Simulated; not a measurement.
# A series of single points on C

System: C (P6₃/mmc, 4 atoms in the cell).
Method: DFT, PBEsol, all-electron LAPW, scalar-relativistic, no spin polarisation.

The 8 runs differ only in the geometry, by an even scaling of the cell at fixed fractional positions. The structure derives from an entry of the Crystallography Open Database.

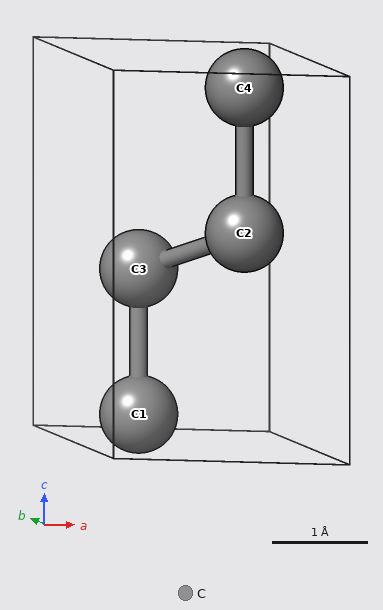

Figure 1. The structure of run 5 (ball-and-stick view of the cell of the calculation, seen slightly off an axis; atoms are numbered from 1 in the order of the input).

## Input of run 5
```yaml
crystal:
  lattice:
    - [2.530477971, 0.0, 0.0]
    - [-1.2652389854, 2.1914582066, 0.0]
    - [0.0, 0.0, 4.132283157]
  atoms:
    - { symbol: C, position: [0.3333333333, 0.6666666667, 0.0625] }
    - { symbol: C, position: [0.6666666667, 0.3333333333, 0.5625] }
    - { symbol: C, position: [0.3333333333, 0.6666666667, 0.4375] }
    - { symbol: C, position: [0.6666666667, 0.3333333333, 0.9375] }
kpoints:
  mp_grid: { grid: [16, 16, 9] }
  band_path:
    path:
      - [0.0, 0.0, 0.0]
      - [0.5, 0.0, 0.0]
      - [0.3333333333, 0.3333333333, 0.0]
      - [0.0, 0.0, 0.0]
      - [0.0, 0.0, 0.5]
      - [0.5, 0.0, 0.5]
      - [0.3333333333, 0.3333333333, 0.5]
      - [0.0, 0.0, 0.5]
      - [0.5, 0.0, 0.5]
    npoints: 5
scf:
  occupations: { method: fermi_dirac, width: 0.05 }
hamiltonian:
  xc: pbesol
  pseudopotentials: { kind: all_electron, lapw: { basis_error: 0.001 } }
output:
  forces: true
  stress: true
  eigenvalues: true
```

Command:
```bash
dft run input.yaml --threads 1 --pin off --max-ram 6144MiB --backend cpu --events-out ev --progress --plain --runs-dir out
```

Run 7 differs from it as follows:
```diff
-    - [2.530477971, 0.0, 0.0]
-    - [-1.2652389854, 2.1914582066, 0.0]
-    - [0.0, 0.0, 4.132283157]
+    - [2.5552881607, 0.0, 0.0]
+    - [-1.2776440803, 2.2129444611, 0.0]
+    - [0.0, 0.0, 4.1727983206]
```

## Results, with one run withheld

```csv
run,volume per atom (Å³),"free energy per atom, from the lowest run given (meV)",pressure (GPa),gap on the mesh (eV)
1,5.332,24.11,27.09,3.02
2,5.445,8.92,15.98,3.09
3,5.559,1.24,5.87,3.16
4,5.615,0.00,1.16,3.20
5,5.729,2.34,−7.62,3.26
6,5.786,5.76,−11.71,3.29
7,5.899,?,?,?
8,6.012,32.97,−26.26,3.40
```

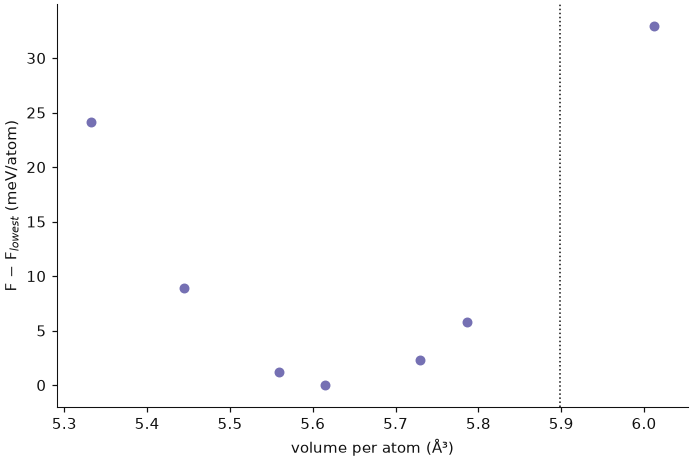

Figure 2. Free energy per atom of the runs given; the dotted line marks run 7.

Fit the runs given and predict run 7.

A cubic polynomial in V^(−2/3) (the Birch–Murnaghan form), fitted to the 7 runs given, misses them by at most 0.03 meV per atom. With x = V^(−2/3) − 0.31586 Å⁻², it reads F = −0.062264 − 44.326 x + 1.7893e+05 x² − 1.074e+05 x³ (meV per atom). At run 7 it gives 16.81 meV per atom, and the run itself gives 16.79. The slope of the fit gives a pressure −dF/dV of −19.38 GPa there, and the run prints −19.33 GPa. The two needn't agree exactly: the fit is approximate, and the printed stress is taken on a finite basis. The fit has its minimum at 5.630 Å³ per atom, where V d²F/dV² gives 452 GPa. Cell shape and fractional positions are held, so this is the stiffness under even scaling; the relaxed bulk modulus wasn't computed. The gap on the mesh goes, without turning, from 3.02 eV in run 1 to 3.40 eV in run 8; run 7 has 3.35 eV. These are gaps of this functional on this mesh, which can miss the band edges; they aren't the measured gap.

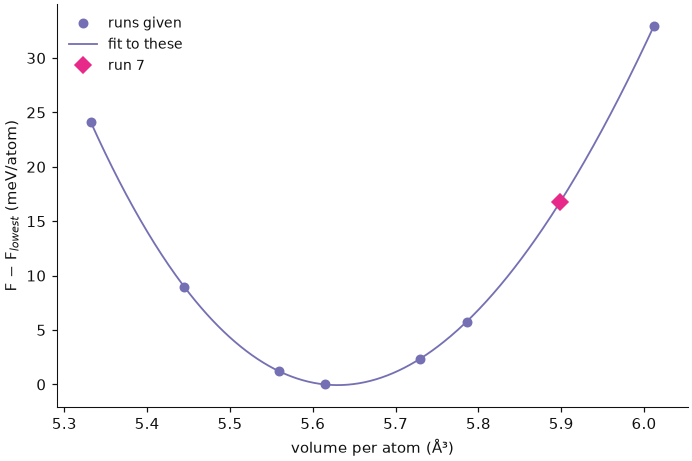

Figure 3. The fit and the withheld run.

## Output, shortened to warnings, some set-up lines, iterations and results (run 7)
```
Basis set: ecut = 438.4165844406797 eV, 525 PW (Γ), exchange–correlation at level 2
Symmetry: 24 space group operations
k-points: 150 of 2304
Initial density: superposition of atomic densities (chi_scale 0.1, normalization cell)
[...]
SCF iter   1: F=—  HF=-4131.438093 eV  |F-HF|=—  |Δ(HF+E_count)|=         —  Δρ=1.26e-1  dr2=2.72e0  ethr=1.13e-2  ⟨swp⟩=2.0  Hψ=18000  notcnv=0
SCF iter   2: F=—  HF=-4130.343883 eV  |F-HF|=—  |Δ(HF+E_count)|=    1.09e0  Δρ=4.95e-2  dr2=3.82e-1  ethr=1.13e-2  ⟨swp⟩=3.0  Hψ=6567  notcnv=0
SCF iter   3: F=—  HF=-4130.208006 eV  |F-HF|=—  |Δ(HF+E_count)|=   1.36e-1  Δρ=3.84e-3  dr2=1.06e-3  ethr=4.42e-6  ⟨swp⟩=3.0  Hψ=12593  notcnv=0
SCF iter   4: F=—  HF=-4130.208089 eV  |F-HF|=—  |Δ(HF+E_count)|=   8.30e-5  Δρ=2.63e-4  dr2=6.39e-6  ethr=4.40e-6  ⟨swp⟩=2.0  Hψ=5402  notcnv=0
SCF iter   5: F=-4130.208093 eV  HF=-4130.208093 eV  |F-HF|=3.38e-8  |Δ(HF+E_count)|=   3.90e-6  Δρ=1.99e-5  dr2=3.00e-8  ethr=2.66e-8  ⟨swp⟩=3.0  Hψ=6286  notcnv=0
SCF 1 converged in 5 iterations: F = -4130.208093 eV  dr2 = 3.00e-8
NSCF: frozen V_eff on 41 k-points
SCF converged after 5 iterations
Free energy (F): -4130.208093 eV
Harris-Foulkes:  -4130.208093 eV  (|F-HF|=3.38e-8)
Internal energy: -4130.208093 eV  (E = F + TS)
E sigma→0 (E₀):  -4130.208093 eV
Fermi energy:    14.826297 eV
--- Per-component energies (eV) ---
  E_band       = -1946.908270
  E_kinetic    = 4104.455942
  E_xc         = -571.300627
  E_electrostatic = -7663.363407  (all electrons and nuclei)
  E_smearing   = -0.000000  (= −TS)
  E_closure    = 0.000000  (closes the sum)
  E_atoms      = -4091.869433  (free atoms, spherical and without spin; not in F)
  Σ components = -4130.208093   (vs F -4130.208093, Δ=0.00e0)
  Basis errors (estimates in eV, not in F): energy 6.4e-4 per atom: plane waves 6.0e-4 (3.8e-4 summed), levels above the bands 5.3e-52, relativity 3.7e-9, radial functions 3.6e-5, core shells 0.0e0; eigenvalues (radial functions only) 1.4e-6; not estimated: angular momenta, meshes, grids; target …
--- Forces (eV/Å), atoms counted from 1 ---
  atom   1  C     -0.00000000     0.00000000     0.03019613
  atom   2  C      0.00000000    -0.00000000     0.03019613
  atom   3  C     -0.00000000     0.00000000    -0.03019613
  atom   4  C      0.00000000    -0.00000000    -0.03019613
  max |Σ_I F_I| component: 1.39e-17 eV/Å
--- Stress (GPa, compression-positive) ---
      -26.881454      -0.000000      -0.000000
       -0.000000     -26.881454       0.000000
       -0.000000       0.000000      -4.227044
  P = ⅓ Tr σ = -19.3300 GPa (-193.300 kbar)
```

Cost: 8 timed runs behind this (inputs of 4 atoms) needed 23 to 25 s of wall time each (median 24 s), on one thread of Arm Neoverse V1. The hosts were shared, so the times are rough. The program was a development build.
